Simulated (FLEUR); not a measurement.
## Ba: 5 runs along one coordinate

System: Ba (Im-3m, 1 atom in the cell).
Method: Kohn-Sham DFT of a periodic cell, WC, all-electron, no spin polarisation (FLEUR MaX-R8.1 (later development tree)).

The 5 runs differ only in the geometry, by an even scaling of the cell at fixed fractional positions. The structure derives from an entry of the Crystallography Open Database.

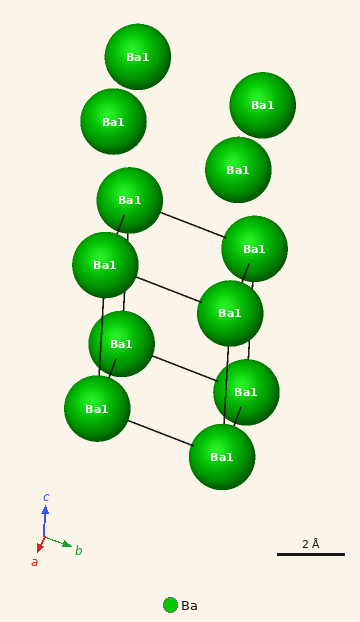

Figure 1. The structure of run 3 (spheres-only view of the cell of the calculation, repeated 1 × 1 × 2, seen at an oblique angle; atoms are numbered from 1 in the order of the input).

## Input of run 3
```
<?xml version="1.0" encoding="UTF-8" standalone="no"?>
<fleurInput fleurInputVersion="0.39">
   <comment>
      Ba                                                                                                  
   </comment>
   <calculationSetup>
      <cutoffs Kmax="4.1" Gmax="12.7" GmaxXC="12.7" numbands="0"/>
      <scfLoop itmax="60" minDistance="0.00001" maxIterBroyd="15" imix="Anderson" alpha="0.05" precondParam="0.0" spinf="2.0" sdNocoIR="T"/>
      <coreElectrons ctail="T" frcor="F" kcrel="0" coretail_lmax="0"/>
      <xcFunctional name="wc" relativisticCorrections="F"/>
      <magnetism jspins="1"/>
      <soc l_soc="F" theta="0.0" phi="0.0" spav="F"/>
      <expertModes spex="0" secvar="F"/>
      <geometryOptimization l_f="F" forcealpha="1.0" forcemix="BFGS" epsdisp="0.00001" epsforce="0.00001"/>
      <ldaU l_linMix="F" mixParam="0.05" spinf="1.0"/>
   </calculationSetup>
   <cell>
      <bzIntegration valenceElectrons="20.0" mode="hist" fermiSmearingEnergy="0.00183747">
         <kPointListSelection listName="default-1"/>
         <!-- k-points included here -->
         <xi:include xmlns:xi="http://www.w3.org/2001/XInclude" href="kpts.xml"> </xi:include>
      </bzIntegration>
      <!-- symmetry operations included here -->
      <xi:include xmlns:xi="http://www.w3.org/2001/XInclude" href="sym.xml"> </xi:include>
      <bulkLattice scale="1.0">
         <bravaisMatrix>
            <row-1>   -4.7365985313098999     4.7365985313098999     4.7365985313098999</row-1>
            <row-2>    4.7365985313098999    -4.7365985313098999     4.7365985313098999</row-2>
            <row-3>    4.7365985313098999     4.7365985313098999    -4.7365985313098999</row-3>
         </bravaisMatrix>
      </bulkLattice>
   </cell>
   <atomSpecies>
      <species name="Barium (Ba)" element="Ba" atomicNumber="56">
         <mtSphere radius="2.66" gridPoints="879" logIncrement="0.015"/>
         <atomicCutoffs lmax="11" lnonsphr="8"/>
         <electronConfig flipSpins="F">
            <coreConfig>(1s1/2) (2s1/2) (2p1/2) (2p3/2) (3s1/2) (3p1/2) (3p3/2) (4s1/2) (3d3/2) (3d5/2) (4p1/2) (4p3/2)</coreConfig>
            <valenceConfig>(5s1/2) (4d3/2) (4d5/2) (5p1/2) (5p3/2) (6s1/2)</valenceConfig>
         </electronConfig>
         <energyParameters s="6" p="5" d="4" f="4"/>
         <lo type="SCLO" l="0" n="5" eDeriv="0"/>
         <lo type="HELO" l="1" n="6" eDeriv="0"/>
         <lo type="HELO" l="1" n="6" eDeriv="1"/>
         <lo type="HELO" l="2" n="5" eDeriv="0"/>
         <lo type="HELO" l="2" n="5" eDeriv="1"/>
         <lo type="SCLO" l="3" n="4" eDeriv="2"/>
      </species>
   </atomSpecies>
   <atomGroups>
      <atomGroup species="Barium (Ba)">
         <relPos label="                   1">.0000000000 .0000000000 .0000000000</relPos>
         <force calculate="T" relaxXYZ="TTT"/>
      </atomGroup>
   </atomGroups>
   <output dos="F" band="F" slice="F">
      <checks vchk="F" cdinf="F"/>
      <bandDOS minEnergy="-.5*Htr" maxEnergy="0.5*Htr" sigma="0.015" storeEVData="T"/>
      <vacuumDOS vacdos="F" integ="F" star="F" nstars="0" locx1="0.0" locy1="0.0" locx2="0.0" locy2="0.0" nstm="0" tworkf="0.0"/>
      <unfoldingBand unfoldBand="F" supercellX="1" supercellY="1" supercellZ="1"/>
      <plotting iplot="0" polar="F">
         <plot TwoD="T" vec1="  1.0  0.0  0.0" vec2="  0.0  1.0  0.0" vec3="  0.0  0.0  1.0" zero="  0.0  0.0  0.0" file="plot"/>
      </plotting>
      <chargeDensitySlicing numkpt="0" minEigenval="0.0" maxEigenval="0.0" nnne="0" pallst="F"/>
      <specialOutput eonly="F"/>
      <moessbauerParams electricFieldGradient="T" isomerShift="T" coreHyperfine="T" valenceHyperfine="T"/>
      <magneticCircularDichroism mcd="F" energyLo="-10.0" energyUp="0.0"/>
   </output>
  <!-- We include the file relax.xml here to enable relaxations (see documentation) -->
  <xi:include xmlns:xi="http://www.w3.org/2001/XInclude" href="relax.xml"> <xi:fallback/> </xi:include>
</fleurInput>
```

Lattice vectors (Å) and fractional positions of run 3:
```
  -2.506500    2.506500    2.506500
   2.506500   -2.506500    2.506500
   2.506500    2.506500   -2.506500
Ba  0.000000  0.000000  0.000000
```

Run 4 has the same physical settings and fractional positions; its lattice vectors (Å) are:
```
  -2.539484    2.539484    2.539484
   2.539484   -2.539484    2.539484
   2.539484    2.539484   -2.539484
```

## Results, with one run withheld

| run | volume per atom (Å³) | free energy per atom, from the lowest run given (meV) |
| --- | --- | --- |
| 1 | 59.209 | 0.00 |
| 2 | 60.469 | 2.75 |
| 3 | 62.989 | 12.24 |
| 4 | 65.508 | ? |
| 5 | 66.768 | 34.81 |

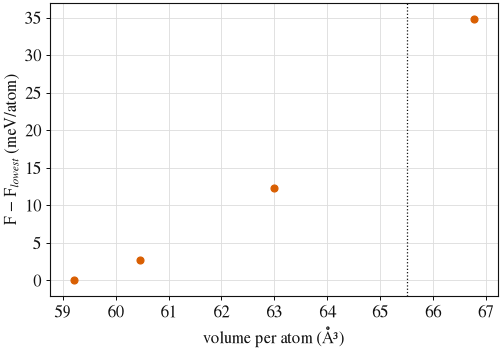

Figure 2. Free energy per atom of the runs given; the dotted line marks run 4.

What should run 4 give?

A quadratic polynomial in V^(−2/3) (the Birch–Murnaghan form), fitted to the 4 runs given, misses them by at most 0.02 meV per atom. With x = V^(−2/3) − 0.06367 Å⁻², it reads F = 8.917 − 6158.8 x + 9.4157e+05 x² (meV per atom). At run 4 it gives 26.34 meV per atom, and the run itself gives 26.31. The fit has no minimum inside this range.

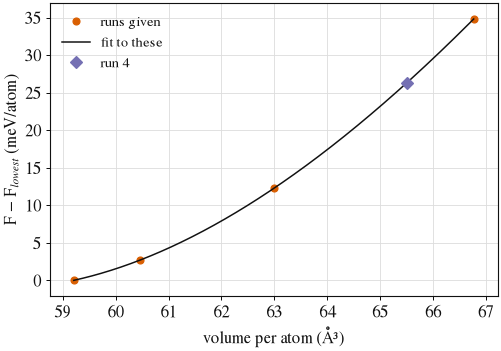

Figure 3. The fit and the withheld run.

## Output (run 4)
```
Welcome to FLEUR        (www.flapw.de)
      MaX-Release 8.1          (www.max-centre.eu)

 ========== k-point set info ==========
 Selected k-point list: default-1
 k-point list type: mesh
 8 x 8 x 8
 Number of k points: 29

 ------------Calculation Setup---------------------------
 Number of MPI-tasks      :            1
 Number of PE/node        :            1
 Number of OMP-threads    :            1
 Most efficient MPI parallelization for:
           1          29
 Additional eigenvalue parallelization possible
 Number of basis functions:          574
 Approximate size of matrices (H+S) per k-point:         0.005 GB
 --------------------------------------------------------

 Iteration:     1   Distance:       2.75902293 me/bohr^3

 Iteration:     2   Distance:       2.60089725 me/bohr^3

 Iteration:     3   Distance:       0.48779819 me/bohr^3

 Iteration:     4   Distance:       0.05202734 me/bohr^3

 Iteration:     5   Distance:       0.04600921 me/bohr^3

 Iteration:     6   Distance:       0.00940267 me/bohr^3

 Iteration:     7   Distance:       0.00169514 me/bohr^3

 Iteration:     8   Distance:       0.00112725 me/bohr^3

 Iteration:     9   Distance:       0.00010522 me/bohr^3

 Iteration:    10   Distance:       0.00001733 me/bohr^3

 Iteration:    11   Distance:       0.00000444 me/bohr^3

 ********************************************************************
 Run finished successfully
 Stop message:
   all done
 ********************************************************************
```

Wall-clock times: WC equation of state (4 runs), 24 to 29 s each; WC band structure, 31 s. They ran on one thread of Arm Neoverse V2. Launch command of the longest: `inpgen -f crystal.txt -profile fastHighL; fleur_MPI; fleur_MPI (bands)`. The times give a sense of scale, and aren't a controlled comparison. The hosts were shared with other jobs, which can slow a run.
